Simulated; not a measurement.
# The band structure of HfIr₃

HfIr₃ in the cubic space group Pm3̄m, a = 3.926 Å. These bands were computed with LDA (a plane-wave cutoff of 420 eV and 10 × 10 × 10 k-points). Dots are the computed points. Zero is the Fermi level.

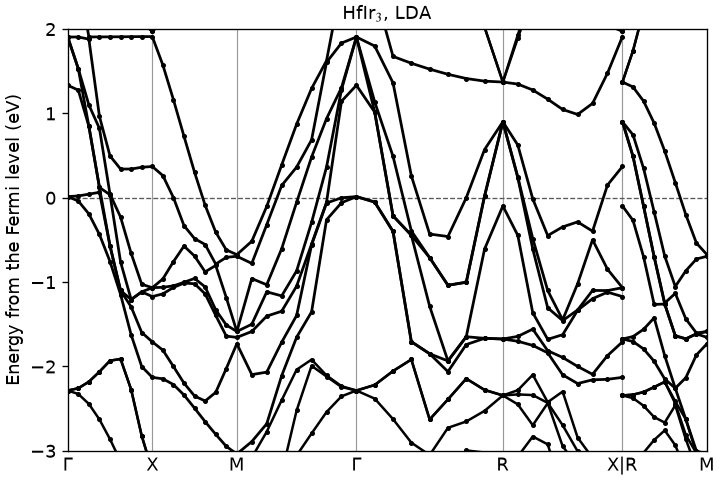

There is no gap: seven bands pass through the Fermi level on the path. The lowest of them runs from −3.04 eV at M to 0.01 eV at Γ. Another, higher up, runs from −2.41 eV between M and X (about 38 % of the way from M) to 0.06 eV between Γ and X (about 38 % of the way from Γ). The run leaves out spin–orbit coupling, which for Ir and Hf splits and shifts bands noticeably.

Cost of the run (SCF, states at listed k-points, bands and DOS, LDA, HfIr3, 4 atoms, k-mesh 10×10×10, cutoff 420 eV, dense mesh 12×12×12): 13 s of wall time on 4 threads of Intel Xeon Platinum 8488C (Sapphire Rapids), shared host.
